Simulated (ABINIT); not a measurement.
**Run report: MnZn, hubbard response calculation (part 1 of 3)**

- system: MnZn (Pm-3m, 2 atoms in the cell)
- method: Kohn-Sham DFT of a periodic cell, LDA, DFT+U, JTH PAW LDA v2.0, spin-polarised (ABINIT 10.8.3)

The structure derives from an entry of the Crystallography Open Database.

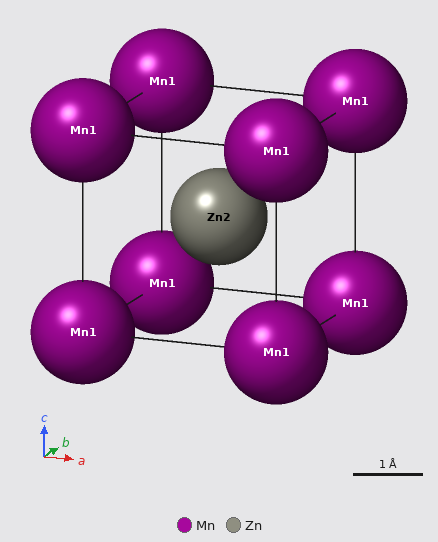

The input geometry (spheres-only view of the cell of the calculation, seen slightly off an axis; atoms are numbered from 1 in the order of the input). An atom can appear more than once, as a periodic image.

### Input
```
ndtset 3

pp_dirpath "./"
pseudos "Mn.LDA_PW-JTH.xml, Zn.LDA_PW-JTH.xml"

acell 3*1.0 Angstrom
rprim
     3.0700000000     0.0000000000     0.0000000000
     0.0000000000     3.0700000000     0.0000000000
     0.0000000000     0.0000000000     3.0700000000
ntypat 2
znucl 25 30
natom 2
typat 1 2
xred
            0.0            0.0            0.0
            1/2            1/2            1/2

ecut 26.0
pawecutdg 48.0

kptopt 2
ngkpt 4 4 4
nshiftk 1
shiftk 0.0 0.0 0.0

ixc 7

nband 19
occopt 3
tsmear 0.00499791

nsppol 2
spinat
     0.0000000000     0.0000000000     4.0000000000
     0.0000000000     0.0000000000     0.0000000000
nsym 1

usepawu 1
lpawu 2 -1
upawu 0.0 0.0 eV
jpawu 0.0 0.0 eV
dmatpuopt 3

nstep 120
tolvrs 1.0e-9

prteig 0
prtebands 0
prtden 0
prtwf 0

irdwfk 1
macro_uj 1
pawujat 1
pawujv1 -0.1 eV
pawujv2 0.05 eV
pawujv3 0.1 eV
```

### File gs.abi
```
pp_dirpath "./"
pseudos "Mn.LDA_PW-JTH.xml, Zn.LDA_PW-JTH.xml"

acell 3*1.0 Angstrom
rprim
     3.0700000000     0.0000000000     0.0000000000
     0.0000000000     3.0700000000     0.0000000000
     0.0000000000     0.0000000000     3.0700000000
ntypat 2
znucl 25 30
natom 2
typat 1 2
xred
            0.0            0.0            0.0
            1/2            1/2            1/2

ecut 26.0
pawecutdg 48.0

kptopt 2
ngkpt 4 4 4
nshiftk 1
shiftk 0.0 0.0 0.0

ixc 7

nband 19
occopt 3
tsmear 0.00499791

nsppol 2
spinat
     0.0000000000     0.0000000000     4.0000000000
     0.0000000000     0.0000000000     0.0000000000
nsym 1

usepawu 1
lpawu 2 -1
upawu 0.0 0.0 eV
jpawu 0.0 0.0 eV
dmatpuopt 3

nstep 120
tolvrs 1.0e-9

prteig 0
prtebands 0
prtden 0
```

Machine: 1 thread of Arm Neoverse V2, 24 GiB of memory available, shared host.

Launch command:
```bash
abinit gs.abi > log 2>&1
ln -s gso_WFK runi_DS1_WFK
ln -s gso_WFK runi_DS2_WFK
ln -s gso_WFK runi_DS3_WFK
abinit run.abi > log 2>&1
lruj runo_DS1_LRUJ.nc runo_DS2_LRUJ.nc runo_DS3_LRUJ.nc > lruj.log 2>&1
```

### What the program printed
```
.Version 10.8.3 of ABINIT
 DATASET    1 : space group P1 (#  1); Bravais aP (primitive triclinic)
================================================================================
 Values of the parameters that define the memory need for DATASET  1.
     intxc =       0    ionmov =       0      iscf =      17    lmnmax =      18
     lnmax =       6     mgfft =      30  mpssoang =       3    mqgrid =    3001
     natom =       2  nloc_mem =       2    nspden =       2   nspinor =       1
    nsppol =       2      nsym =       1    n1xccc =       1    ntypat =       2
    occopt =       3   xclevel =       1
       mpw =        1245          nfft =       27000          nkpt =          36
 PAW method is used; the additional fine FFT grid is defined by:
   mgfftf=        40    nfftf =     64000
================================================================================
================================================================================

 DATASET    2 : space group P1 (#  1); Bravais aP (primitive triclinic)
================================================================================
 Values of the parameters that define the memory need for DATASET  2.
     intxc =       0    ionmov =       0      iscf =      17    lmnmax =      18
     lnmax =       6     mgfft =      30  mpssoang =       3    mqgrid =    3001
     natom =       2  nloc_mem =       2    nspden =       2   nspinor =       1
    nsppol =       2      nsym =       1    n1xccc =       1    ntypat =       2
    occopt =       3   xclevel =       1
       mpw =        1245          nfft =       27000          nkpt =          36
 PAW method is used; the additional fine FFT grid is defined by:
   mgfftf=        40    nfftf =     64000
================================================================================
================================================================================

 DATASET    3 : space group P1 (#  1); Bravais aP (primitive triclinic)
================================================================================
 Values of the parameters that define the memory need for DATASET  3.
     intxc =       0    ionmov =       0      iscf =      17    lmnmax =      18
     lnmax =       6     mgfft =      30  mpssoang =       3    mqgrid =    3001
     natom =       2  nloc_mem =       2    nspden =       2   nspinor =       1
    nsppol =       2      nsym =       1    n1xccc =       1    ntypat =       2
    occopt =       3   xclevel =       1
       mpw =        1245          nfft =       27000          nkpt =          36
 PAW method is used; the additional fine FFT grid is defined by:
   mgfftf=        40    nfftf =     64000
================================================================================
================================================================================

--------------------------------------------------------------------------------
------------- Echo of variables that govern the present computation ------------
--------------------------------------------------------------------------------
 -outvars: echo values of preprocessed input variables --------
            acell      1.8897261259E+00  1.8897261259E+00  1.8897261259E+00 Bohr
              amu      5.49380500E+01  6.53900000E+01
         atvshift1      -0.00367   -0.00367   -0.00367   -0.00367   -0.00367
                        -0.00367   -0.00367   -0.00367   -0.00367   -0.00367
                         0.00000    0.00000    0.00000    0.00000    0.00000
                         0.00000    0.00000    0.00000    0.00000    0.00000
         atvshift2       0.00184    0.00184    0.00184    0.00184    0.00184
                         0.00184    0.00184    0.00184    0.00184    0.00184
                         0.00000    0.00000    0.00000    0.00000    0.00000
                         0.00000    0.00000    0.00000    0.00000    0.00000
         atvshift3       0.00367    0.00367    0.00367    0.00367    0.00367
                         0.00367    0.00367    0.00367    0.00367    0.00367
                         0.00000    0.00000    0.00000    0.00000    0.00000
                         0.00000    0.00000    0.00000    0.00000    0.00000
           diemix      4.50000000E-01
        dmatpuopt           3
             ecut      2.60000000E+01 Hartree
           irdwfk           1
              ixc           7
           jdtset        1    2    3
           kptopt           2
         kptrlatt        4    0    0      0    4    0      0    0    4
          kptrlen      2.32058368E+01
            lpawu           2      -1
         macro_uj        1
            natom           2
            nband          19
        natvshift        5
           ndtset           3
            ngfft          30      30      30
          ngfftdg          40      40      40
             nkpt          36
           nspden           2
           nsppol           2
            nstep         120
             nsym           1
           ntypat           2
           occopt           3
        pawecutdg      4.80000000E+01 Hartree
           pawujv1    -3.6749322176E-03 Hartree
           pawujv2     1.8374661088E-03 Hartree
           pawujv3     3.6749322176E-03 Hartree
           prtden           0
        prtebands           0
           prteig           0
            prtwf           0
            rprim      3.0700000000E+00  0.0000000000E+00  0.0000000000E+00
                       0.0000000000E+00  3.0700000000E+00  0.0000000000E+00
                       0.0000000000E+00  0.0000000000E+00  3.0700000000E+00
          spgroup           1
           spinat      0.0000000000E+00  0.0000000000E+00  4.0000000000E+00
                       0.0000000000E+00  0.0000000000E+00  0.0000000000E+00
           tolvrs      1.00000000E-09
           tsmear      4.99791000E-03 Hartree
            typat      1  2
          usepawu           1
           useylm           1
           xangst      0.0000000000E+00  0.0000000000E+00  0.0000000000E+00
                       1.5350000000E+00  1.5350000000E+00  1.5350000000E+00
            xcart      0.0000000000E+00  0.0000000000E+00  0.0000000000E+00
                       2.9007296033E+00  2.9007296033E+00  2.9007296033E+00
             xred      0.0000000000E+00  0.0000000000E+00  0.0000000000E+00
                       5.0000000000E-01  5.0000000000E-01  5.0000000000E-01
            znucl       25.00000   30.00000

================================================================================

 chkinp: Checking input parameters for consistency, jdtset=   1.

 chkinp: Checking input parameters for consistency, jdtset=   2.

 chkinp: Checking input parameters for consistency, jdtset=   3.

================================================================================
== DATASET  1 ==================================================================

--- !DatasetInfo
iteration_state: {dtset: 1, }
dimensions: {natom: 2, nkpt: 36, mband: 19, nsppol: 2, nspinor: 1, nspden: 2, mpw: 1245, }
cutoff_energies: {ecut:  26.0, pawecutdg:  48.0, }
electrons: {nelect:   2.70000000E+01, charge:   0.00000000E+00, occopt:   3.00000000E+00, tsmear:   4.99791000E-03, }
meta: {optdriver: 0, ionmov: 0, optcell: 0, iscf: 17, paral_kgb: 0, }
...

 Exchange-correlation functional for the present dataset will be:
  LDA: Perdew-Wang 92 LSD fit to Ceperley-Alder data - ixc=7
  J.P.Perdew and Y.Wang, PRB 45, 13244 (1992)

 Real(R)+Recip(G) space primitive vectors, cartesian coordinates (Bohr,Bohr^-1):
 R(1)=  5.8014592  0.0000000  0.0000000  G(1)=  0.1723704  0.0000000  0.0000000
 R(2)=  0.0000000  5.8014592  0.0000000  G(2)=  0.0000000  0.1723704  0.0000000
 R(3)=  0.0000000  0.0000000  5.8014592  G(3)=  0.0000000  0.0000000  0.1723704
 Unit cell volume ucvol=  1.9525930E+02 bohr^3
 Angles (23,13,12)=  9.00000000E+01  9.00000000E+01  9.00000000E+01 degrees

 Coarse grid specifications (used for wave-functions):

 getcut: wavevector=  0.0000  0.0000  0.0000  ngfft=  30  30  30
         ecut(hartree)=     26.000   => boxcut(ratio)=   2.25285

 getcut : COMMENT -
  Note that boxcut > 2.2 ; recall that boxcut=Gcut(box)/Gcut(sphere) = 2
  is sufficient for exact treatment of convolution.
  Such a large boxcut is a waste : you could raise ecut
  e.g. ecut=   32.989656 Hartrees makes boxcut=2

 Fine grid specifications (used for densities):

 getcut: wavevector=  0.0000  0.0000  0.0000  ngfft=  40  40  40
         ecut(hartree)=     48.000   => boxcut(ratio)=   2.21074

 getcut : COMMENT -
  Note that boxcut > 2.2 ; recall that boxcut=Gcut(box)/Gcut(sphere) = 2
  is sufficient for exact treatment of convolution.
  Such a large boxcut is a waste : you could raise ecut
  e.g. ecut=   58.648277 Hartrees makes boxcut=2

--- Pseudopotential description ------------------------------------------------
- pspini: atom type   1  psp file is ./Mn.LDA_PW-JTH.xml
 Pseudopotential format is: paw10
 basis_size (lnmax)=  6 (lmn_size= 18), orbitals=   0   0   1   1   2   2
 Spheres core radius: rc_sph= 2.11191681
 Shapefunction is SIN type: shapef(r)=[sin(pi*r/rshp)/(pi*r/rshp)]**2
 Radius for shape functions =  1.80270168
 Compensation charge density is not taken into account in XC energy/potential

- pspini: atom type   2  psp file is ./Zn.LDA_PW-JTH.xml
 Pseudopotential format is: paw10
 basis_size (lnmax)=  6 (lmn_size= 18), orbitals=   0   0   1   1   2   2
 Spheres core radius: rc_sph= 2.30769763
 Shapefunction is SIN type: shapef(r)=[sin(pi*r/rshp)/(pi*r/rshp)]**2
 Radius for shape functions =  1.80965103
 Compensation charge density is not taken into account in XC energy/potential

   9.88849652E+02                                ecore*ucvol(ha*bohr**3)
--------------------------------------------------------------------------------

-inwffil : will read wavefunctions from disk file runi_DS1_WFK

 ******************************************
 DFT+U Method used: FLL
 ******************************************

================================================================================

--- !BeginCycle
iteration_state: {dtset: 1, }
solver: {iscf: 17, nstep: 120, nline: 4, wfoptalg: 10, }
tolerances: {tolvrs: 1.00E-09, }
...

     iter   Etot(hartree)      deltaE(h)  residm     nres2   difmagsph maxmagsph
 ETOT  1  -169.45043802059    -1.695E+02 8.639E-05 2.755E-02 3.144E+00 3.144E+00
 ETOT  2  -169.45043136227     6.658E-06 1.099E-04 2.604E-02 1.142E-02 3.132E+00
 ETOT  3  -169.45039906945     3.229E-05 1.564E-04 4.756E-04 4.417E-03 3.137E+00
 ETOT  4  -169.45040074934    -1.680E-06 1.018E-03 8.440E-05 3.646E-05 3.137E+00
 ETOT  5  -169.45040063025     1.191E-07 5.912E-05 1.946E-05 6.091E-04 3.136E+00
 ETOT  6  -169.45040070310    -7.285E-08 1.032E-04 4.254E-05 6.217E-04 3.135E+00
 ETOT  7  -169.45040068539     1.770E-08 7.372E-05 3.681E-06 8.195E-05 3.135E+00
 ETOT  8  -169.45040069060    -5.207E-09 1.591E-04 1.869E-06 4.522E-04 3.135E+00
 ETOT  9  -169.45040068951     1.092E-09 5.651E-05 1.653E-07 2.329E-05 3.135E+00
 ETOT 10  -169.45040069123    -1.719E-09 2.031E-04 1.676E-08 5.267E-05 3.135E+00
 ETOT 11  -169.45040069131    -7.992E-11 1.251E-04 7.557E-09 9.855E-06 3.135E+00
 ETOT 12  -169.45040069132    -1.143E-11 1.369E-04 2.461E-09 1.035E-06 3.135E+00
 ETOT 13  -169.45040069133    -7.532E-12 1.275E-04 3.601E-10 1.455E-05 3.135E+00

 At SCF step   13       nres2   =  3.60E-10 < tolvrs=  1.00E-09 =>converged.

 Cartesian components of stress tensor (hartree/bohr^3)
  sigma(1 1)=  4.99179247E-04  sigma(3 2)= -8.26552138E-11
  sigma(2 2)=  4.99179301E-04  sigma(3 1)= -1.00356138E-10
  sigma(3 3)=  4.99179033E-04  sigma(2 1)=  7.23728076E-11

--- !ResultsGS
iteration_state: {dtset: 1, }
comment   : Summary of ground state results
lattice_vectors:
- [  5.8014592,   0.0000000,   0.0000000, ]
- [  0.0000000,   5.8014592,   0.0000000, ]
- [  0.0000000,   0.0000000,   5.8014592, ]
lattice_lengths: [   5.80146,    5.80146,    5.80146, ]
lattice_angles: [ 90.000,  90.000,  90.000, ] # degrees, (23, 13, 12)
lattice_volume:   1.9525930E+02
convergence: {deltae: -7.532E-12, res2:  3.601E-10, residm:  1.275E-04, diffor: null, }
etotal    :  -1.69450401E+02
entropy   :   0.00000000E+00
fermie    :   3.25471558E-01
cartesian_stress_tensor: # hartree/bohr^3
- [  4.99179247E-04,   7.23728076E-11,  -1.00356138E-10, ]
- [  7.23728076E-11,   4.99179301E-04,  -8.26552138E-11, ]
- [ -1.00356138E-10,  -8.26552138E-11,   4.99179033E-04, ]
pressure_GPa:  -1.4686E+01
xred      :
- [  0.0000E+00,   0.0000E+00,   0.0000E+00, Mn]
- [  5.0000E-01,   5.0000E-01,   5.0000E-01, Zn]
cartesian_forces: # hartree/bohr
- [  5.00868192E-09,   1.00114632E-09,   3.36428665E-10, ]
- [ -5.00868192E-09,  -1.00114632E-09,  -3.36428665E-10, ]
force_length_stats: {min:   5.11882533E-09, max:   5.11882533E-09, mean:   5.11882533E-09, }
...

 Integrated electronic and magnetization densities in atomic spheres:
 ------------------------------------------------------------------------------------------------------------
 Radius=ratsph(iatom), smearing ratsm=  0.0000. Diff(up-dn)=approximate z local magnetic moment.
    Atom    Radius    up_density   dn_density  Total(up+dn)  Diff(up-dn)
    1 Mn   2.11192     8.136661     5.001949     13.138610     3.134712
    2 Zn   2.30770     5.407010     5.444932     10.851943    -0.037922
 ------------------------------------------------------------------------------------------------------------
  Sum:                13.543671    10.446882     23.990553     3.096790
 Total magnetization (from the atomic spheres):                3.096790
 Total magnetization (exact up - dn):                          3.281959

 ---------- DFT+U DATA ---------------------------------------------------

 ====== For Atom     1, occupations for correlated orbitals. lpawu =   2

 Atom   1. Occ. for lpawu and for spin  1 =   3.94209
 Atom   1. Occ. for lpawu and for spin  2 =   0.83325
 => On atom   1,  local Mag. for lpawu is       -3.108835

 == Occupation matrix for correlated orbitals:
```

Cost: the ABINIT run behind this (2 atoms in its input) needed 3.4 min of wall time on one thread of Arm Neoverse V2. The machine was shared with other jobs.
